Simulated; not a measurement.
**Single-point calculation, with input and output: K (charge +0.1)**

System: K (P-1, 2 atoms in the cell, total charge +0.1).
Method: DFT PBE, scalar-relativistic, plane waves, PAW, no spin polarisation.

The structure derives from a Materials Project entry.

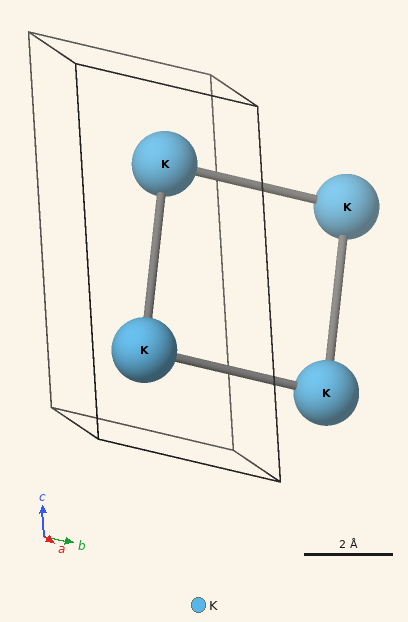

*The structure as given in the input (ball-and-stick view of the cell of the calculation, repeated 1 × 2 × 1, seen slightly off an axis).*

Summary:

| quantity | value |
| --- | --- |
| outcome | converged |
| space group (tolerance 0.01 Å) | P-1 (2) |
| electrons treated | 17.900 |
| free energy | −3075.6034 eV |
| Fermi energy | 1.608 eV |
| gap on the k-point mesh | none (metallic) |
| pressure | 0.09 GPa |
| largest force (length of the vector) | 0.005 eV/Å |
| hardware | 1 thread of Arm Neoverse N1, 98 GiB of memory available, shared host |
| wall time | 40 s |
| peak memory | 0.48 GiB |

Input file:
```yaml
crystal:
  lattice:
    - [4.414424752, 0.0, 0.0]
    - [-0.0015065291, 4.4190526552, 0.0]
    - [-2.1457294154, -2.1873041691, 8.0101231435]
  atoms:
    - { symbol: K, position: [0.3688105, 0.6209596, 0.75064014] }
    - { symbol: K, position: [0.6311895, 0.3790404, 0.24935986] }
total_charge: 0.1
basis:
  ecutwfc: 420
  fft_grid_basis: typed
kpoints:
  mp_grid: { grid: [8, 8, 4] }
hamiltonian:
  xc: pbe
  pseudopotentials: { kind: paw }
scf:
  occupations: { method: gaussian, width: 0.05 }
output:
  forces: true
  stress: true
  eigenvalues: true
  bader: true
  write_density: true
  volumetric_format: npy
```

Command:
```bash
dft run input.yaml --threads 1 --pin off --max-ram 2560MiB --backend cpu --events-out ev --progress --plain --runs-dir out
```

Output:
```
Engine: dft, aarch64-unknown-linux-gnu
Pseudopotentials: kind: paw
Pseudopotential: K, paw, valence charge 9, recommended cutoff 420 eV (normal), K.paw
Functional definition: PBE
  parameter kappa = 0.804
  parameter beta = 0.06672455060314922
  exchange = pbe_x(kappa = kappa, mu = beta*pi^2/3)
  correlation = pbe_c(beta = beta)
Crystal: 2 atoms, lattice volume = 156.258 Å³
Basis set: ecut = 420 eV, 3079 PW (Γ), exchange–correlation on 60×60×120 points (8 copies of the dense FFT grid, shifted against one another)
Bands: 13, of which v1, the nominal top of the filled ones, is band 9 counted from 1 (8 counted from 0)
Symmetry: 2 space group operations
Space group: P-1 (ITA 2), of the structure as read, at distance tolerance 5.4e-5 Å
k-points: 132 of 256
Non-local potential: K, projectors of the file, l = 0: 3, l = 1: 2, l = 2: 2
PAW form: soft (Blöchl's): semilocal exchange-correlation on the pseudo side does not see the compensation charge
PAW one-centre angular grid: K, 110 points (default); XC on 64 Gauss nodes
Initial density: superposition of atomic densities (neutral atoms scaled as one to the charged cell's electrons: chi_scale 0, normalization atom), corrected by the library's trained network
Initial wavefunctions: pseudopotential atomic-orbital guess
Functional: x = pbe(κ = 0.804, μ = 0.2195149727645171), c = pbe(β = 0.06672455060314922)
SCF iter   1: F=—  HF=-3075.629658 eV  |F-HF|=—  |Δ(HF+E_count)|=         —  Δρ=4.89e-3  dr2=5.44e-2  ethr=1.77e-3  ⟨swp⟩=6.2  Hψ=11672  notcnv=0
preconditioner: auto → Kerker (q_TF=auto, 1.901 Å⁻¹)  [metal: Δε(μ)=0.039 eV  Ē_g=2.504 eV  σ=0.050 eV  W_gap=0.41  n_scr=20 (ndim 8)  ℏωp=4.1 eV  f_vac=0.000  D(μ)=1.28/eV (n_scr^D=2)]
SCF iter   2: F=—  HF=-3075.610133 eV  |F-HF|=—  |Δ(HF+E_count)|=   1.95e-2  Δρ=2.23e-3  dr2=1.68e-2  ethr=3.04e-4  ⟨swp⟩=2.8  Hψ=4013  notcnv=0  defer=22
SCF iter   3: F=—  HF=-3075.603563 eV  |F-HF|=—  |Δ(HF+E_count)|=   6.57e-3  Δρ=7.50e-4  dr2=1.54e-3  ethr=9.36e-5  ⟨swp⟩=2.3  Hψ=3197  notcnv=0  defer=22
SCF iter   4: F=—  HF=-3075.603364 eV  |F-HF|=—  |Δ(HF+E_count)|=   1.98e-4  Δρ=1.74e-4  dr2=7.22e-5  ethr=8.62e-6  ⟨swp⟩=1.7  Hψ=1830  notcnv=0  defer=22
SCF iter   5: F=—  HF=-3075.603401 eV  |F-HF|=—  |Δ(HF+E_count)|=   3.66e-5  Δρ=6.00e-5  dr2=8.06e-6  ethr=4.04e-7  ⟨swp⟩=2.0  Hψ=2611  notcnv=0  defer=22
SCF iter   6: F=—  HF=-3075.603402 eV  |F-HF|=—  |Δ(HF+E_count)|=   1.46e-6  Δρ=1.31e-5  dr2=6.01e-7  ethr=4.50e-8  ⟨swp⟩=2.0  Hψ=2591  notcnv=0  defer=22
SCF iter   7: F=-3075.603403 eV  HF=-3075.603403 eV  |F-HF|=2.45e-8  |Δ(HF+E_count)|=   5.85e-7  Δρ=3.53e-6  dr2=4.30e-8  ethr=5.59e-10  ⟨swp⟩=7.2  Hψ=9128  notcnv=0
SCF 1 converged in 7 iterations: F = -3075.603403 eV  dr2 = 4.30e-8
  greatest PAW one-centre occupation: 0.988 electrons in one spin orbital (limit 2), on the K atom at site 1 (counted from 0), in its partial waves of l = 0
```

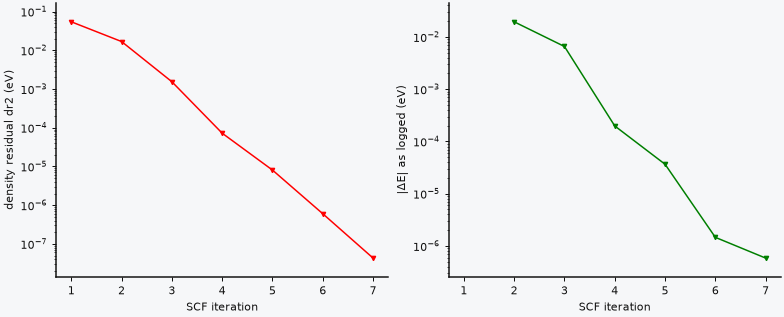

*Convergence of the self-consistent field: density residual dr2 and size of the energy change against the SCF iteration.*

The residual falls at every step.

```
SCF converged after 7 iterations
Free energy (F): -3075.603403 eV
Harris-Foulkes:  -3075.603403 eV  (|F-HF|=2.45e-8)
Internal energy: -3075.601671 eV  (E = F + TS)
E sigma→0 (E₀):  -3075.602537 eV
Entropy (-TS):   -0.001732 eV (-0.866 meV/atom)
Fermi energy:    1.608249 eV
--- Per-component energies (eV) ---
  E_band       = -291.410612
  E_kinetic    = 503.709774
  E_local      = -1551.853290  (includes V_loc(G=0)·N_el)
  E_nonlocal   = 25.835699
  E_hartree    = 556.948786
  E_xc         = -266.892272
  E_vxc        = -325.263249  (∫ρ·V_xc dr)
  E_paw        = -1563.649912  (= ΣΔE_a)
  E_vpaw       = -57.738137  (= ΣTr[D̂ρ^β])
  E_aug_tail   = -0.000007  (compensation charges beyond the density's cutoff)
  E_ewald      = -779.700449
  E_smearing   = -0.001732  (= −TS)
  E_closure    = 0.000000  (closes the sum)
  E_deformation_potential = 0.509822  (in the stress; not in F)
  Σ components = -3075.603403   (vs F -3075.603403, Δ=0.00e0)
--- Forces (eV/Å), atoms counted from 1 ---
  atom   1  K     -0.00216498     0.00156206    -0.00384788
  atom   2  K      0.00216498    -0.00156206     0.00384788
  max |Σ_I F_I| component: 0.00e0 eV/Å
--- Stress (GPa, compression-positive) ---
        0.092890       0.014766       0.028016
        0.014766       0.095417      -0.008171
        0.028016      -0.008171       0.068125
  P = ⅓ Tr σ = 0.0855 GPa (0.855 kbar)
--- Band table (eV; the first three rows and the last of 132) ---
  k-point 0: bands = ["-30.6969", "-30.6932", "-14.2123", "-14.1486", "-14.1480", "-14.1448", "-14.1447", "-14.1435", "-0.4818", "1.8348", "2.0199", "4.7235", "4.7281"]
  k-point 1: bands = ["-30.6963", "-30.6937", "-14.2024", "-14.1537", "-14.1507", "-14.1503", "-14.1426", "-14.1424", "-0.3143", "0.9405", "3.0252", "4.5100", "4.7161"]
  k-point 2: bands = ["-30.6951", "-30.6950", "-14.1787", "-14.1775", "-14.1521", "-14.1517", "-14.1412", "-14.1410", "0.1702", "0.1775", "3.9895", "4.0014", "4.8506"]
  k-point 131: bands = ["-30.6893", "-30.6891", "-14.2092", "-14.2076", "-14.2038", "-14.2029", "-14.1609", "-14.1588", "2.9238", "2.9437", "3.5458", "3.5540", "4.1017"]
--- Bader charges: 2 sites ---
  site symbol  charge [e]  shift [e]
     0      K      0.0500     0.0000
     1      K      0.0500     0.0000
  estimated error of the sums over rays = 6.7e-5 e
```

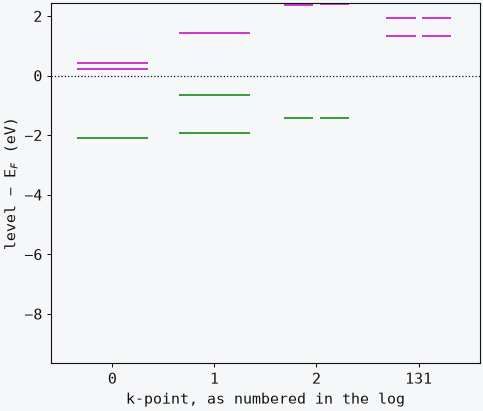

*Kohn–Sham levels near the Fermi level (dotted) at the few k-points that the log prints; levels within 0.02 eV of each other stand side by side.*

The system is metallic on the full mesh.
